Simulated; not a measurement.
# CH₅O₂Si radical: single points with varied inputs

How do the results and run time of CH₅O₂Si radical respond when the settings are drawn wide?

Computed with an electronic-structure code, Gaussian basis. Level: the settings change from run to run.

## Step 1: The geometry

The geometry comes from an earlier relaxation with PBE0-D4 in a triple-zeta def2 set; it is a stationary point, not always the lowest conformer.

SMILES `[CH2][SiH](O)O`, 9 atoms, charge 0, spin multiplicity 2.

Atoms are counted from 1 here; the program's logs count them from 0.

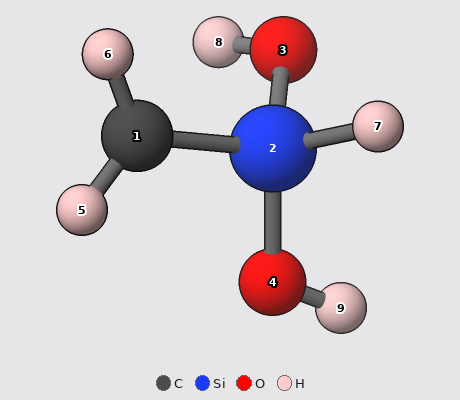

The structure; carbon dark grey, silicon blue, oxygen red, hydrogen pink; atoms are numbered from 1 in the order of the file.

## Step 2: PBE0-DH/cc-pVDZ

in.yaml

```yaml
crystal:
  periodic: [false, false, false]
  atoms:
    - {symbol: C, position_ang: [-0.866974, 0.256122, -1.165744]}
    - {symbol: Si, position_ang: [0.239482, 0.271821, 0.295047]}
    - {symbol: O, position_ang: [1.696900, -0.424169, -0.018386]}
    - {symbol: O, position_ang: [-0.609566, -0.508074, 1.468263]}
    - {symbol: H, position_ang: [-1.899926, -0.072422, -1.111062]}
    - {symbol: H, position_ang: [-0.548505, 0.610492, -2.141424]}
    - {symbol: H, position_ang: [0.617381, 1.636953, 0.736083]}
    - {symbol: H, position_ang: [1.685648, -1.292000, -0.425974]}
    - {symbol: H, position_ang: [-0.225940, -0.525021, 2.346096]}
basis:
  gaussian: {orbitals: cc-pVDZ}
magnetization: {spin_polarized: true, initial_magnetization: 1}
hamiltonian: {xc: {name: PBE0-DH}}
output: {forces: true}
```

Command:

```bash
> dft run in.yaml --threads 4 --pin off --events-out ev --progress --plain --max-ram 10444MiB
```

Output:

```text
Functional definition: PBE0-DH
  name "PBE0-DH"
  cite "Brémond & Adamo, J. Chem. Phys. 135, 024106 (2011) doi:10.1063/1.3604569"
  cite "Perdew, Burke & Ernzerhof, Phys. Rev. Lett. 77, 3865 (1996) doi:10.1103/PhysRevLett.77.3865"
  parameter a = 1/2
  parameter c = 1/8
  exchange = (1 - a)*pbe_x + a*exact_x
  correlation = (1 - c)*pbe_c + c*(mp2_os + mp2_ss)
787 factors; integrals over basis functions are off by at most 1.1e-3 eV
mean field evaluation 1: about -13072.9923 eV, gradient 3.9e1 eV
mean field evaluation 2: about -13073.0392 eV, gradient 3.9e1 eV
mean field evaluation 4: about -13078.3854 eV, gradient 2.9e0 eV
mean field evaluation 8: about -13078.4328 eV, gradient 7.5e-2 eV
mean field evaluation 16: about -13078.4329 eV, gradient 1.4e-4 eV
mean field -13078.43288908 eV, -480.6235437934 hartree, gradient 6.5e-6 eV, S^2 0.755002; 0 other end points of the search recorded, 0 dependent functions left out
8 core orbitals not correlated: weight in the atoms' cores, before any rotation towards them, 1.000 or more for the frozen orbitals, at most 0.000 for the correlated occupied ones
reference -13078.43290559 eV, -480.6235444001 hartree; 13, 12 occupied and 64, 65 virtual orbitals, 787 factors
second order -19.53795090 eV of doubles, -0.00000000 eV of singles
the calculation of the forces begins
Total energy: -13080.87514945 eV, -480.7132952066 hartree
Atom 0 at    -0.866974     0.256122    -1.165744 Å, force    -0.015609    -0.005030    -0.027523 eV/Å
Atom 1 at     0.239482     0.271821     0.295047 Å, force    -0.262385     0.795213    -0.314247 eV/Å
Atom 2 at     1.696900    -0.424169    -0.018386 Å, force     0.968218    -0.390621    -0.169015 eV/Å
Atom 3 at    -0.609566    -0.508074     1.468263 Å, force    -0.584777    -0.528832     0.686332 eV/Å
Atom 4 at    -1.899926    -0.072422    -1.111062 Å, force    -0.217694    -0.076212     0.032955 eV/Å
Atom 5 at    -0.548505     0.610492    -2.141424 Å, force     0.083121     0.076781    -0.199171 eV/Å
Atom 6 at     0.617381     1.636953     0.736083 Å, force     0.047654     0.091834     0.009199 eV/Å
Atom 7 at     1.685648    -1.292000    -0.425974 Å, force    -0.059979     0.003132    -0.007228 eV/Å
Atom 8 at    -0.225940    -0.525021     2.346096 Å, force     0.041452     0.033734    -0.011303 eV/Å
Dipole moment:    -0.018538    -0.189755    -0.025611 e Å
```

It took 3.8 s on 4 threads of AMD EPYC 7R43, shared host.

Largest force 1.058 eV/Å, dipole 0.92 D, ⟨S²⟩ 0.755.

## Step 3: PBEsol/cc-pVTZ

Set apart from the defaults: atoms shaken by 0.03 Å, high accuracy.

in.yaml

```yaml
crystal:
  periodic: [false, false, false]
  atoms:
    - {symbol: C, position_ang: [-0.906059, 0.293792, -1.195652]}
    - {symbol: Si, position_ang: [0.272048, 0.237094, 0.306194]}
    - {symbol: O, position_ang: [1.667707, -0.483166, -0.059472]}
    - {symbol: O, position_ang: [-0.616545, -0.551931, 1.434759]}
    - {symbol: H, position_ang: [-1.889085, -0.117864, -1.082625]}
    - {symbol: H, position_ang: [-0.551726, 0.601547, -2.145589]}
    - {symbol: H, position_ang: [0.593418, 1.684930, 0.810334]}
    - {symbol: H, position_ang: [1.722625, -1.315957, -0.453395]}
    - {symbol: H, position_ang: [-0.220467, -0.484557, 2.340640]}
basis:
  gaussian: {orbitals: cc-pVTZ}
magnetization: {spin_polarized: true, initial_magnetization: 1}
hamiltonian: {xc: {name: PBEsol}}
accuracy: high
output: {forces: true}
```

Launched as before.

Output:

```text
Functional definition: PBEsol
  name "PBEsol"
  cite "Perdew et al., Phys. Rev. Lett. 100, 136406 (2008) doi:10.1103/PhysRevLett.100.136406"
  cite "Perdew, Burke & Ernzerhof, Phys. Rev. Lett. 77, 3865 (1996) doi:10.1103/PhysRevLett.77.3865"
  parent pbesol
  exchange = pbesol_x
  correlation = pbesol_c
3422 factors; integrals over basis functions are off by at most 8.2e-9 eV
mean field evaluation 1: about -13036.8285 eV, gradient 6.3e1 eV
mean field evaluation 2: about -13000.2577 eV, gradient 1.1e2 eV
mean field evaluation 4: about -13049.9656 eV, gradient 8.2e0 eV
mean field evaluation 8: about -13050.2609 eV, gradient 2.2e-1 eV
mean field evaluation 16: about -13050.2611 eV, gradient 6.4e-5 eV
mean field -13050.26106804 eV, -479.5882484659 hartree, gradient 5.8e-8 eV, S^2 0.753123; 0 other end points of the search recorded, 0 dependent functions left out
the calculation of the forces begins
reference -13050.26107193 eV, -479.5882486086 hartree; 21, 20 occupied and 173, 174 virtual orbitals, 3422 factors
Total energy: -13050.26107193 eV, -479.5882486086 hartree
Atom 0 at    -0.906059     0.293792    -1.195652 Å, force     1.316330    -0.273134     2.141229 eV/Å
Atom 1 at     0.272048     0.237094     0.306194 Å, force    -1.698904     1.767179    -1.132525 eV/Å
Atom 2 at     1.667707    -0.483166    -0.059472 Å, force     1.271336     2.042293     1.010586 eV/Å
Atom 3 at    -0.616545    -0.551931     1.434759 Å, force     0.139041    -0.262484     1.533116 eV/Å
Atom 4 at    -1.889085    -0.117864    -1.082625 Å, force    -0.801673    -0.189887    -0.152224 eV/Å
Atom 5 at    -0.551726     0.601547    -2.145589 Å, force     0.168921     0.382515    -1.212538 eV/Å
Atom 6 at     0.593418     1.684930     0.810334 Å, force     0.087854    -0.961969    -0.303407 eV/Å
Atom 7 at     1.722625    -1.315957    -0.453395 Å, force    -0.003675    -2.342090    -1.130887 eV/Å
Atom 8 at    -0.220467    -0.484557     2.340640 Å, force    -0.479229    -0.162423    -0.753350 eV/Å
Dipole moment:     0.089511    -0.219304     0.026043 e Å
```

Wall time 9.5 s (4 threads of AMD EPYC 7R43, shared host); peak memory 0.95 GiB.

Largest force 2.700 eV/Å, dipole 1.14 D, ⟨S²⟩ 0.753.

## Step 4: BHLYP/6-31++G**

This run has atoms shaken by 0.15 Å, the search for lower states set to off.

in.yaml

```yaml
crystal:
  periodic: [false, false, false]
  atoms:
    - {symbol: C, position_ang: [-0.798164, 0.322580, -1.312758]}
    - {symbol: Si, position_ang: [0.211170, 0.134452, 0.359861]}
    - {symbol: O, position_ang: [1.789663, -0.518795, -0.359664]}
    - {symbol: O, position_ang: [-0.696104, -0.514052, 1.567358]}
    - {symbol: H, position_ang: [-1.947633, -0.132153, -1.261870]}
    - {symbol: H, position_ang: [-0.452217, 0.576498, -1.997288]}
    - {symbol: H, position_ang: [0.840552, 1.651095, 0.726849]}
    - {symbol: H, position_ang: [1.835719, -1.250579, -0.328893]}
    - {symbol: H, position_ang: [-0.316530, -0.236732, 2.375673]}
basis:
  gaussian: {orbitals: "6-31++G**"}
magnetization: {spin_polarized: true, initial_magnetization: 1}
hamiltonian: {xc: {name: BHLYP}}
scf: {lower_state_search: off}
output: {forces: true}
```

The command is unchanged.

Output:

```text
Functional definition: BHLYP
  name "BHLYP"
  cite "Becke, J. Chem. Phys. 98, 1372 (1993) doi:10.1063/1.464304"
  cite "Becke, Phys. Rev. A 38, 3098 (1988) doi:10.1103/PhysRevA.38.3098"
  cite "Lee, Yang & Parr, Phys. Rev. B 37, 785 (1988) doi:10.1103/PhysRevB.37.785"
  parameter a = 0.5
  exchange = (1 - a)*b88_x + a*exact_x
  correlation = lyp_c
these checks for a lower state are left out or cut short: stability, starts, cluster_reference, orbital_swaps, neighbouring_geometries, increment
972 factors; integrals over basis functions are off by at most 1.1e-3 eV
mean field evaluation 1: about -13071.4757 eV, gradient 5.3e1 eV
mean field evaluation 2: about -13068.2948 eV, gradient 6.1e1 eV
mean field evaluation 4: about -13081.8349 eV, gradient 2.4e0 eV
mean field evaluation 8: about -13081.8897 eV, gradient 2.7e-1 eV
mean field evaluation 16: about -13081.8907 eV, gradient 2.9e-4 eV
mean field -13081.89068420 eV, -480.7506154204 hartree, gradient 3.5e-6 eV, S^2 0.754914; 0 other end points of the search recorded, 0 dependent functions left out
the calculation of the forces begins
reference -13081.89091754 eV, -480.7506239953 hartree; 21, 20 occupied and 89, 90 virtual orbitals, 972 factors
Total energy: -13081.89091754 eV, -480.7506239953 hartree
Atom 0 at    -0.798164     0.322580    -1.312758 Å, force   -12.803153    -9.526885    22.996048 eV/Å
Atom 1 at     0.211170     0.134452     0.359861 Å, force     2.876381     3.010072    -4.450947 eV/Å
Atom 2 at     1.789663    -0.518795    -0.359664 Å, force    -5.079795    29.034579     1.238536 eV/Å
Atom 3 at    -0.696104    -0.514052     1.567358 Å, force     0.529697    -0.332224    -1.346472 eV/Å
Atom 4 at    -1.947633    -0.132153    -1.261870 Å, force     3.457533     1.576422    -0.622437 eV/Å
Atom 5 at    -0.452217     0.576498    -1.997288 Å, force     9.847843     7.364634   -20.116222 eV/Å
Atom 6 at     0.840552     1.651095     0.726849 Å, force    -1.167245    -2.472639    -0.054187 eV/Å
Atom 7 at     1.835719    -1.250579    -0.328893 Å, force     2.211639   -28.763779     0.844085 eV/Å
Atom 8 at    -0.316530    -0.236732     2.375673 Å, force     0.127099     0.109820     1.511595 eV/Å
Dipole moment:    -0.195400    -0.166255     0.356057 e Å
Checks for a lower state left out: stability, starts, cluster_reference, orbital_swaps, neighbouring_geometries, increment
```

Run time: 1.6 s. Hardware: 4 threads of AMD EPYC 7R43, shared host.

Largest force 29.502 eV/Å, dipole 2.11 D, ⟨S²⟩ 0.755.

## Step 5: B3LYP/aug-cc-pVDZ

This run has multiplicity 4, atoms shaken by 0.08 Å, the search for lower states set to full.

in.yaml

```yaml
crystal:
  periodic: [false, false, false]
  atoms:
    - {symbol: C, position_ang: [-0.897457, 0.258516, -1.173686]}
    - {symbol: Si, position_ang: [0.284285, 0.447733, 0.135895]}
    - {symbol: O, position_ang: [1.735740, -0.234740, -0.048256]}
    - {symbol: O, position_ang: [-0.637566, -0.508746, 1.563344]}
    - {symbol: H, position_ang: [-1.951404, 0.032779, -1.020751]}
    - {symbol: H, position_ang: [-0.589071, 0.602966, -2.066293]}
    - {symbol: H, position_ang: [0.634642, 1.685015, 0.838586]}
    - {symbol: H, position_ang: [1.658510, -1.207471, -0.207654]}
    - {symbol: H, position_ang: [-0.237264, -0.492211, 2.356381]}
basis:
  gaussian: {orbitals: aug-cc-pVDZ}
magnetization: {spin_polarized: true, initial_magnetization: 3}
hamiltonian: {xc: {name: B3LYP}}
scf: {lower_state_search: full}
output: {forces: true}
```

Launched as before.

Output:

```text
Functional definition: B3LYP
  name "B3LYP"
  cite "Stephens, Devlin, Chabalowski & Frisch, J. Phys. Chem. 98, 11623 (1994) doi:10.1021/j100096a001"
  cite "Becke, Phys. Rev. A 38, 3098 (1988) doi:10.1103/PhysRevA.38.3098"
  cite "Lee, Yang & Parr, Phys. Rev. B 37, 785 (1988) doi:10.1103/PhysRevB.37.785"
  cite "Vosko, Wilk & Nusair, Can. J. Phys. 58, 1200 (1980) doi:10.1139/p80-159"
  parameter a0 = 0.2
  parameter ax = 0.72
  parameter ac = 0.81
  exchange = (1 - a0 - ax)*slater_x + ax*b88_x + a0*exact_x
  correlation = (1 - ac)*vwn_rpa_c + ac*lyp_c
1233 factors; their error is unknown
mean field evaluation 1: about -13072.6295 eV, gradient 5.3e1 eV
mean field evaluation 2: about -13050.2020 eV, gradient 9.0e1 eV
mean field evaluation 4: about -13084.1122 eV, gradient 8.0e0 eV
mean field evaluation 8: about -13084.5085 eV, gradient 6.1e-1 eV
mean field evaluation 16: about -13084.5801 eV, gradient 4.1e-2 eV
mean field evaluation 32: about -13084.5803 eV, gradient 8.2e-5 eV
mean field evaluation 64: about -13084.1720 eV, gradient 4.5e0 eV
mean field evaluation 96: about -13082.3628 eV, gradient 4.8e0 eV
mean field evaluation 128: about -12958.1786 eV, gradient 1.4e2 eV
mean field evaluation 160: about -13084.3916 eV, gradient 1.5e0 eV
mean field evaluation 192: about -13084.5803 eV, gradient 1.2e-4 eV
mean field evaluation 224: about -13084.5803 eV, gradient 1.3e-4 eV
mean field evaluation 256: about -13084.0761 eV, gradient 7.9e0 eV
mean field evaluation 288: about -13075.5428 eV, gradient 3.8e1 eV
mean field -13084.58031064 eV, -480.8494573690 hartree, gradient 1.1e-5 eV, S^2 3.756531; 16 other end points of the search recorded, 0 dependent functions left out
the calculation of the forces begins
reference -13084.58062872 eV, -480.8494690582 hartree; 22, 19 occupied and 119, 122 virtual orbitals, 1233 factors
Total energy: -13084.58062872 eV, -480.8494690582 hartree
Atom 0 at    -0.897457     0.258516    -1.173686 Å, force    -1.758534    -0.821088     2.322007 eV/Å
Atom 1 at     0.284285     0.447733     0.135895 Å, force    -0.867193     1.443934     1.526049 eV/Å
Atom 2 at     1.735740    -0.234740    -0.048256 Å, force     1.989377    -2.836698    -0.630129 eV/Å
Atom 3 at    -0.637566    -0.508746     1.563344 Å, force    -3.849654    -0.502848    -6.267438 eV/Å
Atom 4 at    -1.951404     0.032779    -1.020751 Å, force     0.017922    -0.179954    -0.137216 eV/Å
Atom 5 at    -0.589071     0.602966    -2.066293 Å, force     0.717661     1.205527    -3.812870 eV/Å
Atom 6 at     0.634642     1.685015     0.838586 Å, force    -0.282561     0.660490    -0.071958 eV/Å
Atom 7 at     1.658510    -1.207471    -0.207654 Å, force     0.509948     1.000186     0.130258 eV/Å
Atom 8 at    -0.237264    -0.492211     2.356381 Å, force     3.523034     0.030451     6.941297 eV/Å
Dipole moment:    -0.116877     0.009307    -0.869810 e Å
```

Run time: 27 s. Hardware: 4 threads of AMD EPYC 7R43, shared host; peak memory 0.59 GiB.

Largest force 7.784 eV/Å, dipole 4.22 D, ⟨S²⟩ 3.757.

## Step 6: B3LYP5/x2c-TZVPPall

Options: coordinates scaled by 1.05, density fitting with cc-pVTZ-jkfit, the search for lower states set to full.

in.yaml

```yaml
crystal:
  periodic: [false, false, false]
  atoms:
    - {symbol: C, position_ang: [-0.910322, 0.268928, -1.224031]}
    - {symbol: Si, position_ang: [0.251456, 0.285412, 0.309799]}
    - {symbol: O, position_ang: [1.781745, -0.445378, -0.019305]}
    - {symbol: O, position_ang: [-0.640044, -0.533478, 1.541676]}
    - {symbol: H, position_ang: [-1.994922, -0.076043, -1.166615]}
    - {symbol: H, position_ang: [-0.575931, 0.641016, -2.248495]}
    - {symbol: H, position_ang: [0.648250, 1.718801, 0.772887]}
    - {symbol: H, position_ang: [1.769930, -1.356600, -0.447272]}
    - {symbol: H, position_ang: [-0.237237, -0.551272, 2.463400]}
basis:
  gaussian: {orbitals: x2c-TZVPPall, fitting: {mean_field: cc-pVTZ-jkfit}}
magnetization: {spin_polarized: true, initial_magnetization: 1}
hamiltonian: {xc: {name: B3LYP5}}
scf: {lower_state_search: full}
output: {forces: true}
```

The command is unchanged.

Output:

```text
Functional definition: B3LYP5
  name "B3LYP5"
  cite "Stephens, Devlin, Chabalowski & Frisch, J. Phys. Chem. 98, 11623 (1994) doi:10.1021/j100096a001"
  cite "Becke, Phys. Rev. A 38, 3098 (1988) doi:10.1103/PhysRevA.38.3098"
  cite "Lee, Yang & Parr, Phys. Rev. B 37, 785 (1988) doi:10.1103/PhysRevB.37.785"
  cite "Vosko, Wilk & Nusair, Can. J. Phys. 58, 1200 (1980) doi:10.1139/p80-159"
  parameter a0 = 0.2
  parameter ax = 0.72
  parameter ac = 0.81
  exchange = (1 - a0 - ax)*slater_x + ax*b88_x + a0*exact_x
  correlation = (1 - ac)*vwn5_c + ac*lyp_c
508 factors; integrals over basis functions are off by at most 9.9e-1 eV
mean field evaluation 1: about -13098.7398 eV, gradient 5.7e1 eV
mean field evaluation 2: about -13098.7426 eV, gradient 5.7e1 eV
mean field evaluation 4: about -13109.4672 eV, gradient 1.1e1 eV
mean field evaluation 8: about -13109.9508 eV, gradient 2.1e-1 eV
mean field evaluation 16: about -13109.9510 eV, gradient 4.4e-5 eV
mean field evaluation 32: about -13109.9510 eV, gradient 1.7e-2 eV
mean field evaluation 64: about -13108.3593 eV, gradient 1.8e1 eV
mean field -13109.95097210 eV, -481.7818119808 hartree, gradient 4.4e-5 eV, S^2 0.753962; 3 other end points of the search recorded, 0 dependent functions left out
the calculation of the forces begins
reference -13109.95122687 eV, -481.7818213434 hartree; 21, 20 occupied and 184, 185 virtual orbitals, 508 factors
Total energy: -13109.95122687 eV, -481.7818213434 hartree
Relativity: scalar
Atom 0 at    -0.910322     0.268928    -1.224031 Å, force    -0.182996     0.015621    -0.134933 eV/Å
Atom 1 at     0.251456     0.285412     0.309799 Å, force     0.127621    -0.637070     0.198643 eV/Å
Atom 2 at     1.781745    -0.445378    -0.019305 Å, force    -1.614392    -0.927545    -0.455170 eV/Å
Atom 3 at    -0.640044    -0.533478     1.541676 Å, force     1.657003     0.809260     0.394095 eV/Å
Atom 4 at    -1.994922    -0.076043    -1.166615 Å, force     1.594035     0.497955    -0.058401 eV/Å
Atom 5 at    -0.575931     0.641016    -2.248495 Å, force    -0.453873    -0.538933     1.517957 eV/Å
Atom 6 at     0.648250     1.718801     0.772887 Å, force    -0.295042    -1.207944    -0.389321 eV/Å
Atom 7 at     1.769930    -1.356600    -0.447272 Å, force    -0.136141     1.870459     0.883834 eV/Å
Atom 8 at    -0.237237    -0.551272     2.463400 Å, force    -0.696215     0.118198    -1.956703 eV/Å
Dipole moment:    -0.032216    -0.130947    -0.038339 e Å
```

It took 7.5 s on 4 threads of AMD EPYC 7R43, shared host; peak memory 0.47 GiB.

Largest force 2.080 eV/Å, dipole 0.67 D, ⟨S²⟩ 0.754.

## Step 7: r2SCAN/def2-mTZVPP

Options: charge -1, multiplicity 1, atoms shaken by 0.03 Å, density fitting with cc-pVTZ-jkfit, rVV10 dispersion, the search for lower states set to full.

in.yaml

```yaml
crystal:
  periodic: [false, false, false]
  atoms:
    - {symbol: C, position_ang: [-0.855353, 0.203021, -1.148653]}
    - {symbol: Si, position_ang: [0.264226, 0.247263, 0.255914]}
    - {symbol: O, position_ang: [1.725470, -0.444100, -0.044699]}
    - {symbol: O, position_ang: [-0.620845, -0.520774, 1.443132]}
    - {symbol: H, position_ang: [-1.896265, -0.126681, -1.161599]}
    - {symbol: H, position_ang: [-0.525879, 0.612743, -2.148978]}
    - {symbol: H, position_ang: [0.626749, 1.628892, 0.760963]}
    - {symbol: H, position_ang: [1.674201, -1.271048, -0.425858]}
    - {symbol: H, position_ang: [-0.275559, -0.534577, 2.358456]}
basis:
  gaussian: {orbitals: def2-mTZVPP, fitting: {mean_field: cc-pVTZ-jkfit}}
total_charge: -1
hamiltonian: {xc: {name: r2SCAN}, dispersion: rvv10}
scf: {lower_state_search: full}
output: {forces: true}
```

The command is unchanged.

Output:

```text
Functional definition: r2SCAN+rVV10
  name "r2SCAN+rVV10"
  cite "Furness, Kaplan, Ning, Perdew & Sun, J. Phys. Chem. Lett. 11, 8208 (2020) doi:10.1021/acs.jpclett.0c02405"
  cite "Furness, Kaplan, Ning, Perdew & Sun, J. Phys. Chem. Lett. 11, 9248 (2020) doi:10.1021/acs.jpclett.0c03077"
  cite "Vydrov & Van Voorhis, J. Chem. Phys. 133, 244103 (2010) doi:10.1063/1.3521275"
  cite "Sabatini, Gorni & de Gironcoli, Phys. Rev. B 87, 041108(R) (2013) doi:10.1103/PhysRevB.87.041108"
  cite "Ning et al., Phys. Rev. B 106, 075422 (2022) doi:10.1103/PhysRevB.106.075422"
  parent "r2scan"
  parameter k0 = 0.174
  parameter k1 = 0.065
  parameter a1 = 4.9479
  exchange = r2scan_x(k0 = k0, k1 = k1, a1 = a1)
  correlation = r2scan_c + rvv10(11.95, 0.0093)
508 factors; integrals over basis functions are off by at most 2.5e-1 eV
mean field evaluation 1: about -13080.2173 eV, gradient 6.3e1 eV
mean field evaluation 2: about -13080.2191 eV, gradient 6.3e1 eV
mean field evaluation 4: about -13087.2549 eV, gradient 2.4e1 eV
mean field evaluation 8: about -13088.9302 eV, gradient 2.3e-1 eV
mean field evaluation 16: about -13088.9319 eV, gradient 5.2e-5 eV
mean field -13088.93185853 eV, -481.0093738042 hartree, gradient 5.2e-5 eV, S^2 0.000000; 0 other end points of the search recorded, 0 dependent functions left out
the calculation of the forces begins
reference -13088.93186850 eV, -481.0093741708 hartree; 21, 21 occupied and 98, 98 virtual orbitals, 508 factors
Total energy: -13088.93186850 eV, -481.0093741708 hartree
Atom 0 at    -0.855353     0.203021    -1.148653 Å, force     0.929921     0.389593    -0.815171 eV/Å
Atom 1 at     0.264226     0.247263     0.255914 Å, force    -2.762513     0.887714    -2.016273 eV/Å
Atom 2 at     1.725470    -0.444100    -0.044699 Å, force     1.772998     2.560997     1.833473 eV/Å
Atom 3 at    -0.620845    -0.520774     1.443132 Å, force     0.233473    -0.521876     1.793342 eV/Å
Atom 4 at    -1.896265    -0.126681    -1.161599 Å, force     0.176828     0.086962     0.279207 eV/Å
Atom 5 at    -0.525879     0.612743    -2.148978 Å, force    -0.251082    -0.442037     0.984193 eV/Å
Atom 6 at     0.626749     1.628892     0.760963 Å, force     0.488813    -0.381909     0.285880 eV/Å
Atom 7 at     1.674201    -1.271048    -0.425858 Å, force    -0.458214    -2.725708    -1.495705 eV/Å
Atom 8 at    -0.275559    -0.534577     2.358456 Å, force    -0.130223     0.146264    -0.848946 eV/Å
Dipole moment:     0.542333    -0.374102     0.728571 e Å
```

Run time: 2.2 s. Hardware: 4 threads of AMD EPYC 7R43, shared host.

Largest force 3.614 eV/Å.

(Part 1 of 2 ends here.)
